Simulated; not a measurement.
# Bands by layer and vacuum level of the (110) face of CSO (12-atom slab), part 2 of 4

Wanted: the bands by layer, the work function or ionisation potential, and valence spectra of the (110) face of CSO (12-atom slab).

DFT, LDA, plane-wave PAW, default files, scalar-relativistic.

So far, gap on the k-mesh (eV): step 2 (the crystal that the slab is cut from) 4.78.

## (3) Relaxing the atoms

System of this step: CSO. The cell holds 12 atoms: 4 C, 4 O and 4 S. Its edges and angles: a = 7.872 Å, b = 11.411 Å, c = 23.882 Å, α = 90.0°, β = 90.0°, γ = 165.1°. It derives from CSO. How the cell was made: stoichiometric; both faces alike. Regions: L1, 3 atoms (1 O, 1 S and 1 C); L2, 3 atoms (1 O, 1 C and 1 S); L3, 3 atoms (1 C, 1 O and 1 S); rest, 3 atoms (1 O, 1 S and 1 C). Vacuum lies along c.

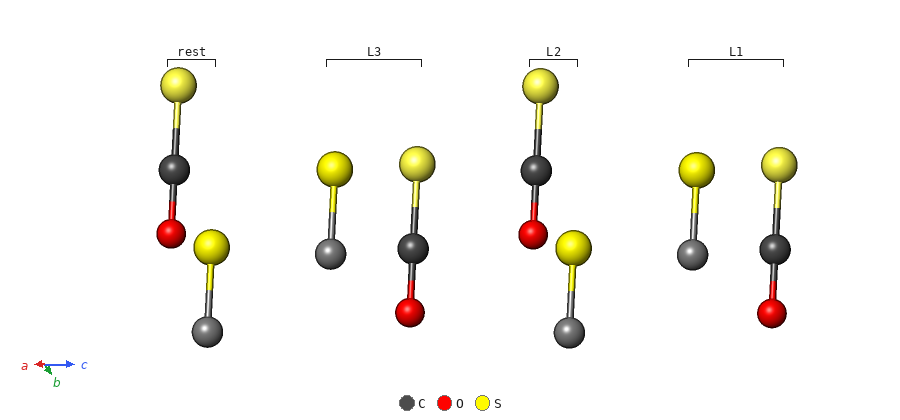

The cell of this step (carbon dark grey, oxygen red, sulfur yellow). Some periodic images of atoms are drawn too.

The cut or typed positions aren't at rest, and spectra shift with geometry, so the relaxation comes first. 6 atoms are held to stand for the bulk.

Input file input.yaml:

```yaml
crystal:
  lattice:
    - [7.8716731314, 0.0, 0.0]
    - [-11.0272502627, 2.9332773569, 0.0]
    - [0.0, 0.0, 23.8819670768]
  atoms:
    - { symbol: C, position: [0.393109, 0.595406, 0.706891816] }
    - { symbol: O, position: [0.974479, 0.982986, 0.706891816] }
    - { symbol: S, position: [0.623012, 0.082008, 0.706891816] }
    - { symbol: O, position: [0.974479, 0.482986, 0.568963939] }
    - { symbol: S, position: [0.623012, 0.582008, 0.568963939] }
    - { symbol: C, position: [0.393109, 0.095406, 0.568963939] }
    - { symbol: C, position: [0.393109, 0.595406, 0.431036061] }
    - { symbol: S, position: [0.623012, 0.082008, 0.431036061] }
    - { symbol: O, position: [0.974479, 0.982986, 0.431036061] }
    - { symbol: O, position: [0.974479, 0.482986, 0.293108184] }
    - { symbol: S, position: [0.623012, 0.582008, 0.293108184] }
    - { symbol: C, position: [0.393109, 0.095406, 0.293108184] }
kpoints:
  mp_grid: { grid: [10, 8, 1] }
scf:
  occupations: { method: fermi_dirac, width: 0.02 }
  n_extra_bands: 11
hamiltonian:
  xc: lda
  pseudopotentials: { kind: paw }
output:
  forces: true
  write_potential: true
  volumetric_format: []
relax:
  f_tol: 0.03
  max_steps: 45
  constraints: [{ sites: [3, 4, 5, 6, 7, 8] }]
```

Started as:

```bash
$ dft run input.yaml --threads 4 --pin off --max-ram 8192MiB --backend cpu --events-out ev --progress --plain --runs-dir out
```

Numbers of over 12 decimals in the logs are rounded to 6 here.

The program printed:

```text
basis.fft_grid_basis auto: the FFT boxes are laid along the combinations [[1, 1, 0], [-2, -1, 0], [0, 0, 1]] of the cell's own vectors, 4.308, 5.554 and 23.882 Å long. The dense box has 30×40×160 points. Along the cell's own vectors, as sized, it would have 54×80×160, 3.60 times as many. basis.fft_grid_basis: typed keeps the cell's own vectors: state it where this run's energies or levels are differenced outside the  [...]
[...]
Crystal: 12 atoms, lattice volume = 551.430 Å³
Basis set: ecut = 420 eV, 10757 PW (Γ), FFT grids on a1+a2, −2a1−a2, a3
Bands: 43, of which v1, the nominal top of the filled ones, is band 32 counted from 1 (31 counted from 0)
Symmetry: 2 space group operations
[...]
k-points: 42 of 80 (time reversal used)
[...]
SCF iter   1: F=—  HF=-6664.651569 eV  |F-HF|=—  |Δ(HF+E_count)|=         —  Δρ=4.63e-3  dr2=1.51e-1  ethr=1.77e-3  ⟨swp⟩=11.3  Hψ=9641  notcnv=0
[...]
SCF iter   6: F=-6664.622234 eV  HF=-6664.622228 eV  |F-HF|=5.80e-6  |Δ(HF+E_count)|=   3.11e-5  Δρ=4.66e-5  dr2=7.70e-6  ethr=3.52e-8  ⟨swp⟩=10.5  Hψ=15557  notcnv=0
SCF 1 converged in 6 iterations: F = -6664.622234 eV  dr2 = 7.70e-6
[...]
relax step   1: F+E_penalty+E_count = -6664.62223398 eV  Δ(F+E_penalty+E_count) = +0.000e0 eV  max|allowed force component| = 1.381e0 eV/Å  Δτ_max = 0.0000 Å  (6 SCF iters, dr2 threshold 2.25e-5 eV, accepted)
[...]
iter 1 solved again at ethr=3.46e-4 eV; its pass at ethr=3.10e-3 eV (dr2=2.21e-1 eV) is discarded
[...]
SCF iter   6: F=-6664.683561 eV  HF=-6664.683572 eV  |F-HF|=1.09e-5  |Δ(HF+E_count)|=   1.57e-5  Δρ=6.03e-5  dr2=2.22e-5  ethr=1.56e-7  ⟨swp⟩=9.7  Hψ=14707  notcnv=0
SCF 2 converged in 6 iterations: F = -6664.683561 eV  dr2 = 2.22e-5
[...]
relax step   2: F+E_penalty+E_count = -6664.68356107 eV  Δ(F+E_penalty+E_count) = -6.133e-2 eV  max|allowed force component| = 3.378e-1 eV/Å  Δτ_max = 0.1923 Å  (6 SCF iters, dr2 threshold 1.00e-4 eV, accepted)
[...]
SCF iter   7: F=-6664.730552 eV  HF=-6664.730551 eV  |F-HF|=1.08e-6  |Δ(HF+E_count)|=   1.71e-6  Δρ=2.05e-5  dr2=2.35e-6  ethr=1.11e-8  ⟨swp⟩=11.0  Hψ=15243  notcnv=0
SCF 3 converged in 7 iterations: F = -6664.730552 eV  dr2 = 2.35e-6
  Residual-converged pass: ⟨swp⟩=1.0  Hψ=1976  notcnv=0  max |occ|·‖R‖ = 7.0e-9 eV (tolerance 1.0e-8 eV)  dr2=2.35e-6  dr2_onsite=3.14e-8  max |Δocc| = 0.0e0
[...]
relax step   3: F+E_penalty+E_count = -6664.73055176 eV  Δ(F+E_penalty+E_count) = -4.699e-2 eV  max|allowed force component| = 2.083e-1 eV/Å  Δτ_max = 0.1991 Å  (7 SCF iters, dr2 threshold 7.13e-6 eV, accepted)
[...]
relax step   4: F+E_penalty+E_count = -6664.76590418 eV  Δ(F+E_penalty+E_count) = -3.535e-2 eV  max|allowed force component| = 1.534e-1 eV/Å  Δτ_max = 0.1960 Å  (7 SCF iters, dr2 threshold 2.71e-6 eV, accepted)
[...]
relax step   5: F+E_penalty+E_count = -6664.77903228 eV  Δ(F+E_penalty+E_count) = -1.313e-2 eV  max|allowed force component| = 2.069e-1 eV/Å  Δτ_max = 0.1924 Å  (7 SCF iters, dr2 threshold 8.95e-6 eV, accepted)
[...]
relax step   6: F+E_penalty+E_count = -6664.78135309 eV  Δ(F+E_penalty+E_count) = -2.321e-3 eV  max|allowed force component| = 4.067e-2 eV/Å  Δτ_max = 0.0527 Å  (5 SCF iters, dr2 threshold 2.32e-5 eV, accepted)
[...]
relax step   7: F+E_penalty+E_count = -6664.78215346 eV  Δ(F+E_penalty+E_count) = -8.004e-4 eV  max|allowed force component| = 3.552e-2 eV/Å  Δτ_max = 0.0613 Å  (9 SCF iters, accepted)
[...]
relax step   8: F+E_penalty+E_count = -6664.78194981 eV  Δ(F+E_penalty+E_count) = +2.036e-4 eV  max|allowed force component| = 3.026e-2 eV/Å  Δτ_max = 0.0621 Å  (9 SCF iters, rejected (line search))
SCF iter   1: F=—  HF=-6664.786141 eV  |F-HF|=—  |Δ(HF+E_count)|=         —  Δρ=1.82e-3  dr2=9.25e-3  ethr=1.50e-4  ⟨swp⟩=3.0  Hψ=5122  notcnv=0  defer=122
[...]
SCF iter   7: F=-6664.782367 eV  HF=-6664.782367 eV  |F-HF|=1.15e-8  |Δ(HF+E_count)|=   1.13e-8  Δρ=2.65e-6  dr2=3.52e-8  ethr=1.56e-10  ⟨swp⟩=9.0  Hψ=11363  notcnv=0
SCF 9 converged in 7 iterations: F = -6664.782367 eV  dr2 = 3.52e-8
relax step   9: F+E_penalty+E_count = -6664.78236691 eV  Δ(F+E_penalty+E_count) = -2.135e-4 eV  max|allowed force component| = 1.189e-2 eV/Å  Δτ_max = 0.0303 Å  (7 SCF iters, accepted)
NSCF: frozen V_eff on 42 k-points
the band table was solved once a step of the walk had ended and its energy, with any forces and stress, was formed, with the checks that follow a solve (10264 applications of the Hamiltonian). They found nothing against the state; the energy, forces and stress were not computed again (output.eigenvalues in the input reference)
WARN: The output density's exchange-correlation potential varies sharply where the density is thin. Do not read a vacuum level from v_tot or v_xc, or from such a field of the output density. On a cell that repeats whose density bears no net charge and no dipole along the vacuum's axis use v_es (v_loc + v_h of the components); under efield.dipole_correction with no amplitude use v_es + v_field, which holds any externa [...]
SCF converged after 7 iterations
Free energy (F): -6664.782367 eV
[...]
Internal energy: -6664.782367 eV  (E = F + TS)
E sigma→0 (E₀):  -6664.782367 eV
Fermi energy:    -1.985954 eV
[...]
--- Forces (eV/Å), atoms counted from 1 ---
  atom   1  C     -0.00023921     0.00258818    -0.01188572
  atom   2  O     -0.00217290    -0.01076035     0.00705395
  atom   3  S      0.00188461     0.00772862     0.00409235
  atom   4  O     -0.37542068    -1.33202163    -0.01210793
  atom   5  S      0.07693280     0.15598186    -0.05229085
  atom   6  C      0.29898443     1.17641474    -0.06210049
  atom   7  C      0.29898443     1.17641474     0.06210049
  atom   8  S      0.07693280     0.15598186     0.05229085
  atom   9  O     -0.37542068    -1.33202163     0.01210793
  atom  10  O     -0.00217290    -0.01076035    -0.00705395
  atom  11  S      0.00188461     0.00772862    -0.00409235
  atom  12  C     -0.00023921     0.00258818     0.01188572
  max |Σ_I F_I| component: 1.37e-4 eV/Å
--- Band table (eV; the first three rows and the last of 42) ---
  k-point 0: bands = [... 28 lower, -4.5998, -4.5871, -4.5378, -4.5248, 0.3927, 0.4105, 0.4533, 0.4723, ... 7 higher]
  k-point 1: bands = [... 28 lower, -4.5237, -4.4975, -4.4779, -4.4540, 0.4099, 0.4482, 0.5379, 0.5464, ... 7 higher]
  k-point 2: bands = [... 28 lower, -4.5401, -4.5017, -4.4578, -4.4120, 0.5287, 0.5578, 0.7157, 0.7737, ... 7 higher]
  k-point 41: bands = [... 28 lower, -4.4358, -4.4358, -4.3400, -4.3400, 0.4346, 0.4346, 0.5349, 0.5349, ... 7 higher]
--- Relaxed structure (9 steps of the walk, 8 accepted, 0 SCFs on fresh bases) ---
  F+E_penalty+E_count = -6664.78236691 eV   max|allowed force component| = 1.189e-2 eV/Å
  atoms:
    - { symbol: C, position: [0.355233, 0.576343, 0.678166] }
    - { symbol: O, position: [0.925693, 0.967523, 0.677867] }
    - { symbol: S, position: [0.590337, 0.052102, 0.678385] }
    - { symbol: O, position: [0.974479, 0.482986, 0.568963939] }
    - { symbol: S, position: [0.623012, 0.582008, 0.568963939] }
    - { symbol: C, position: [0.393109, 0.095406, 0.568963939] }
    - { symbol: C, position: [0.393109, 0.595406, 0.431036] }
    - { symbol: S, position: [0.623012, 0.082008, 0.431036] }
    - { symbol: O, position: [0.974479, 0.982986, 0.431036] }
    - { symbol: O, position: [0.925693, 0.467523, 0.322133] }
    - { symbol: S, position: [0.590337, 0.552102, 0.321615] }
    - { symbol: C, position: [0.355233, 0.076343, 0.321834] }
```

The job ended after 2.1 min (4 threads of Intel Xeon at 2.60GHz (Ice Lake), shared host; peak memory 1.3 GiB; 8.1 min of CPU time).

Step by step:

```
step  energy less that of the first step (eV)  largest force component (eV/Å)
   1                                   0.0000                          1.3812
   2                                  -0.0613                          0.3378
   3                                  -0.1083                          0.2083
   4                                  -0.1437                          0.1534
   5                                  -0.1568                          0.2069
   6                                  -0.1591                          0.0407
   7                                  -0.1599                          0.0355
   8                                  -0.1597                          0.0303
   9                                  -0.1601                          0.0119
```

Relaxation step 8 was tried and not accepted.

The run keeps the 2 symmetry operations that it works with, so distortions that break them were not tested.

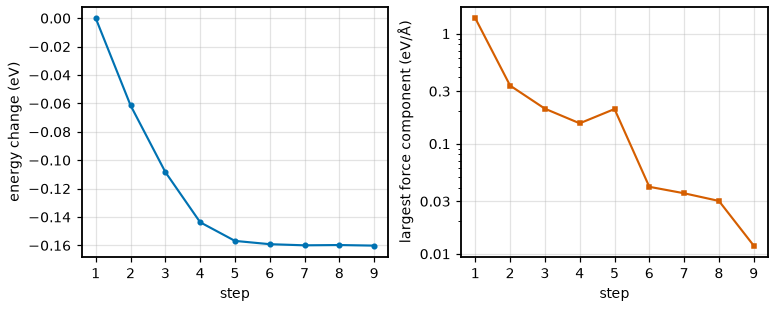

Energy and largest force along the relaxation.

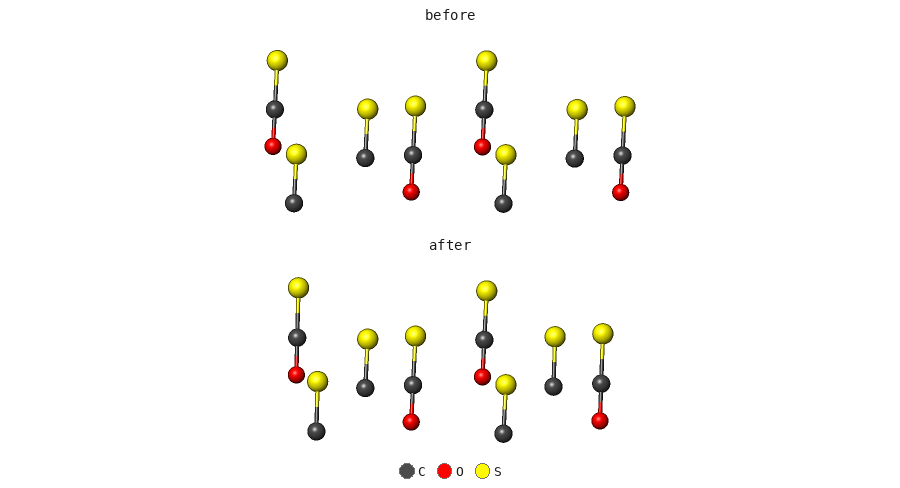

Before and after, at one scale.

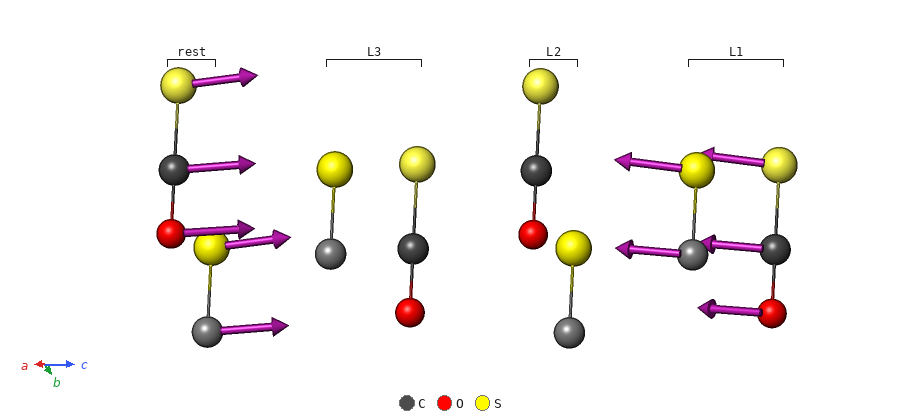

Displacements in the relaxation, exaggerated; the longest in the cell stands for 0.73 Å. Some periodic images of atoms are drawn too.

The atoms that moved most (Å):

```
atom      dx      dy      dz  length
 O10  -0.214  -0.045   0.693   0.727
  O2  -0.214  -0.045  -0.693   0.727
 C12  -0.088  -0.056   0.686   0.694
  C1  -0.088  -0.056  -0.686   0.694
  S3   0.073  -0.088  -0.681   0.690
 S11   0.073  -0.088   0.681   0.690
```

The relaxed structure:

```cif
data_structure
_symmetry_space_group_name_H-M 'P 1'
_symmetry_Int_Tables_number 1
_cell_length_a 7.8717
_cell_length_b 11.4107
_cell_length_c 23.8820
_cell_angle_alpha 90.000
_cell_angle_beta 90.000
_cell_angle_gamma 165.104
_cell_volume 551.43
loop_
_atom_site_label
_atom_site_type_symbol
_atom_site_fract_x
_atom_site_fract_y
_atom_site_fract_z
_atom_site_occupancy
C1 C 0.35523 0.57634 0.67817 1
O2 O 0.92569 0.96752 0.67787 1
S3 S 0.59034 0.05210 0.67839 1
O4 O 0.97448 0.48299 0.56896 1
S5 S 0.62301 0.58201 0.56896 1
C6 C 0.39311 0.09541 0.56896 1
C7 C 0.39311 0.59541 0.43104 1
S8 S 0.62301 0.08201 0.43104 1
O9 O 0.97448 0.98299 0.43104 1
O10 O 0.92569 0.46752 0.32213 1
S11 S 0.59034 0.55210 0.32161 1
C12 C 0.35523 0.07634 0.32183 1
```

Numbers from this step:

```yaml
free_energy: -6664.7824 eV
fermi_energy: -1.986 eV
symmetry_operations: 2
gap_on_the_k_mesh: 4.709 eV
ionisation_potential_upper_face: 7.370 eV
upper_vacuum_level_less_the_lowest_empty_level_kohn_sham_affinity: 2.661 eV
ionisation_potential_lower_face: 7.370 eV
```

Moves this large partly reflect the lattice, which isn't this functional's own: the parent crystal stands at -2.3 GPa.

## (4) Bands by layer

This is the main run. States are solved along the surface zone's path and weighed by where they lie along the normal, since photoemission sees the top layers.

Input file input.yaml:

```yaml
crystal:
  lattice:
    - [7.8716731314, 0.0, 0.0]
    - [-11.0272502627, 2.9332773569, 0.0]
    - [0.0, 0.0, 23.8819670768]
  atoms:
    - { symbol: C, position: [0.355232816, 0.5763429428, 0.6781662995] }
    - { symbol: O, position: [0.925692637, 0.9675228857, 0.6778670574] }
    - { symbol: S, position: [0.5903368876, 0.052102054, 0.6783852721] }
    - { symbol: O, position: [0.974479, 0.482986, 0.568963939] }
    - { symbol: S, position: [0.623012, 0.582008, 0.568963939] }
    - { symbol: C, position: [0.393109, 0.095406, 0.568963939] }
    - { symbol: C, position: [0.393109, 0.595406, 0.431036061] }
    - { symbol: S, position: [0.623012, 0.082008, 0.431036061] }
    - { symbol: O, position: [0.974479, 0.982986, 0.431036061] }
    - { symbol: O, position: [0.925692637, 0.4675228857, 0.3221329426] }
    - { symbol: S, position: [0.5903368876, 0.552102054, 0.3216147279] }
    - { symbol: C, position: [0.355232816, 0.0763429428, 0.3218337005] }
kpoints:
  mp_grid: { grid: [12, 10, 1] }
scf:
  occupations: { method: fermi_dirac, width: 0.02 }
  n_extra_bands: 16
hamiltonian:
  xc: lda
  pseudopotentials: { kind: paw }
output:
  forces: true
  write_potential: true
  volumetric_format: []
  efg: { contact_densities: true }
  dos:
    projected: true
    de: 0.05
    e_range: [-30, 12]
    method: { smearing: { sigma: 0.12, scheme: gaussian } }
  eigenstates:
    kpoints:
      - [0.5, 0.0, 0.0]
      - [0.45, 0.0, 0.0]
      - [0.4, 0.0, 0.0]
      - [0.35, 0.0, 0.0]
      - [0.3, 0.0, 0.0]
      - [0.25, 0.0, 0.0]
      # [... 28 more points ...]
      - [0.25, -0.25, 0.0]
      - [0.375, -0.375, 0.0]
    e_range: [-8.0, 6.0]
    unfold:
      supercell_matrix: [[1, 0, 0], [0, 1, 0], [0, 0, 1]]
      layers:
        axis: 3
        edges: [0.154125, 0.376584, 0.44503, 0.55497, 0.623415, 0.845875]
```

The program printed:

```text
[...]
Crystal: 12 atoms, lattice volume = 551.430 Å³
Basis set: ecut = 420 eV, 10757 PW (Γ), FFT grids on a1+a2, −2a1−a2, a3
Bands: 48, of which v1, the nominal top of the filled ones, is band 32 counted from 1 (31 counted from 0)
Symmetry: 2 space group operations
[...]
k-points: 62 of 120 (time reversal used)
[...]
SCF iter   1: F=—  HF=-6664.820027 eV  |F-HF|=—  |Δ(HF+E_count)|=         —  Δρ=5.33e-3  dr2=1.90e-1  ethr=1.77e-3  ⟨swp⟩=8.9  Hψ=15412  notcnv=0  defer=6
[...]
SCF iter   9: F=-6664.782556 eV  HF=-6664.782556 eV  |F-HF|=2.08e-9  |Δ(HF+E_count)|=   2.14e-8  Δρ=1.35e-6  dr2=7.36e-9  ethr=1.56e-10  ⟨swp⟩=18.3  Hψ=23032  notcnv=0
SCF 1 converged in 9 iterations: F = -6664.782556 eV  dr2 = 7.36e-9
[...]
SCF converged after 9 iterations
Free energy (F): -6664.782556 eV
[...]
Internal energy: -6664.782556 eV  (E = F + TS)
E sigma→0 (E₀):  -6664.782556 eV
Fermi energy:    -1.988537 eV
[...]
--- Forces (eV/Å), atoms counted from 1 ---
  atom   1  C     -0.00025893     0.00257401    -0.01188894
  atom   2  O     -0.00216376    -0.01074690     0.00705409
  atom   3  S      0.00189322     0.00773479     0.00408945
  atom   4  O     -0.37543850    -1.33201844    -0.01211411
  atom   5  S      0.07693551     0.15599335    -0.05228744
  atom   6  C      0.29901290     1.17643218    -0.06209555
  atom   7  C      0.29901290     1.17643218     0.06209555
  atom   8  S      0.07693551     0.15599335     0.05228744
  atom   9  O     -0.37543850    -1.33201844     0.01211411
  atom  10  O     -0.00216376    -0.01074690    -0.00705409
  atom  11  S      0.00189322     0.00773479    -0.00408945
  atom  12  C     -0.00025893     0.00257401     0.01188894
  max |Σ_I F_I| component: 6.20e-5 eV/Å
[...]
atom   1  C  V_zz =    -3.400075   η = 0.0086   by run symmetry: allowed
            electrostatic potential = -401.878405 V   contact ρ = 853.108110 e/Å³
  atom   2  O  V_zz =    +2.767129   η = 0.0713   by run symmetry: allowed
            electrostatic potential = -609.976600 V   contact ρ = 2127.179301 e/Å³
  atom   3  S  V_zz =   +15.693328   η = 0.0287   by run symmetry: allowed
            electrostatic potential = -1622.829547 V   contact ρ = 19606.704066 e/Å³
  atom   4  O  V_zz =    +3.554998   η = 0.0534   by run symmetry: allowed
            electrostatic potential = -609.960929 V   contact ρ = 2127.337583 e/Å³
  atom   5  S  V_zz =   +15.381297   η = 0.0169   by run symmetry: allowed
            electrostatic potential = -1622.746419 V   contact ρ = 19607.038622 e/Å³
  atom   6  C  V_zz =    -3.321473   η = 0.0095   by run symmetry: allowed
            electrostatic potential = -401.768278 V   contact ρ = 853.039201 e/Å³
  atom   7  C  V_zz =    -3.321473   η = 0.0095   by run symmetry: allowed
            electrostatic potential = -401.768278 V   contact ρ = 853.039201 e/Å³
  atom   8  S  V_zz =   +15.381297   η = 0.0169   by run symmetry: allowed
            electrostatic potential = -1622.746419 V   contact ρ = 19607.038622 e/Å³
  atom   9  O  V_zz =    +3.554998   η = 0.0534   by run symmetry: allowed
            electrostatic potential = -609.960929 V   contact ρ = 2127.337583 e/Å³
  atom  10  O  V_zz =    +2.767129   η = 0.0713   by run symmetry: allowed
            electrostatic potential = -609.976600 V   contact ρ = 2127.179301 e/Å³
  atom  11  S  V_zz =   +15.693328   η = 0.0287   by run symmetry: allowed
            electrostatic potential = -1622.829547 V   contact ρ = 19606.704066 e/Å³
  atom  12  C  V_zz =    -3.400075   η = 0.0086   by run symmetry: allowed
            electrostatic potential = -401.878405 V   contact ρ = 853.108110 e/Å³
--- Band table (eV; the first three rows and the last of 62) ---
  k-point 0: bands = [... 28 lower, -4.5998, -4.5871, -4.5378, -4.5248, 0.3927, 0.4105, 0.4533, 0.4723, ... 12 higher]
  k-point 1: bands = [... 28 lower, -4.5350, -4.5166, -4.4844, -4.4622, 0.3917, 0.4253, 0.4997, 0.5136, ... 12 higher]
  k-point 2: bands = [... 28 lower, -4.5293, -4.4822, -4.4614, -4.4340, 0.4928, 0.5304, 0.6620, 0.6888, ... 12 higher]
  k-point 61: bands = [... 28 lower, -4.4358, -4.4358, -4.3400, -4.3400, 0.4346, 0.4346, 0.5350, 0.5350, ... 12 higher]
```

The job ended after 46 s (4 threads; peak memory 1.8 GiB).

This step gave:

* free energy: -6664.7826 eV
* Fermi energy: -1.989 eV
* gap on the k-mesh: 4.699 eV
* ionisation potential, upper face: 7.369 eV
* upper vacuum level less the lowest empty level (Kohn–Sham affinity): 2.67 eV
* ionisation potential, lower face: 7.369 eV

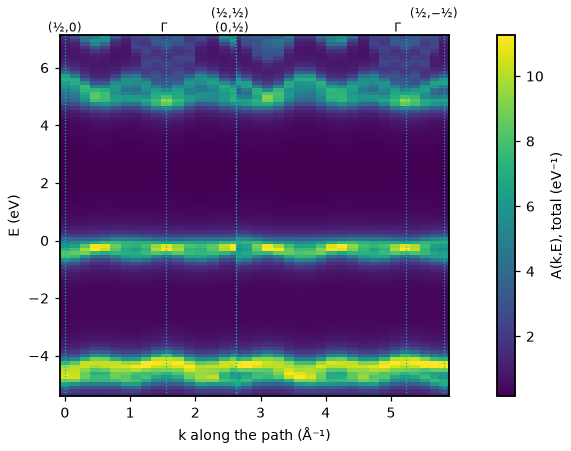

A(k,E), total over k along the path and E. Zero: valence-band maximum.

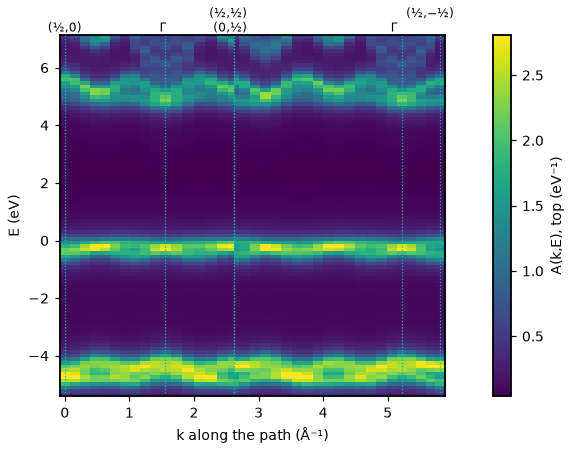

A(k,E), top over k along the path and E. Zero: valence-band maximum.

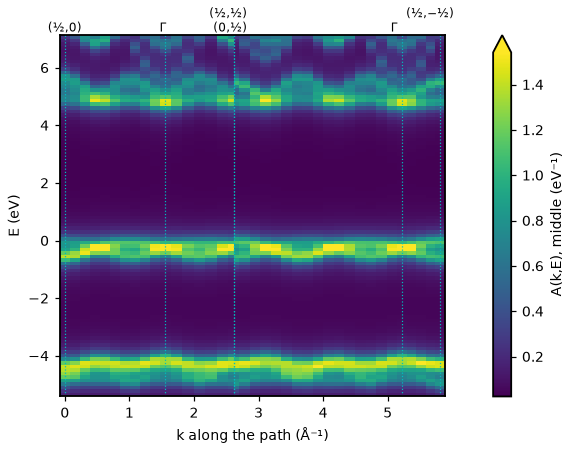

A(k,E), middle over k along the path and E. Zero: valence-band maximum.

(Part 2 of 4 ends here.)

[Logs are printed without paths, hosts, clocks, repeated set-up lines and the standing remarks that a program may print on its own settings, such as how far it seeks lower states.]

[Hosts, paths, dates, database ids (printed as entryN), source tags and the programs' standing remarks are cut or masked in the printed files.]

[Maps of the electrostatic potential energy from the program leave out the sawtooth potential of an applied field or a dipole correction, so their vacuum need not be flat; work functions include it.]
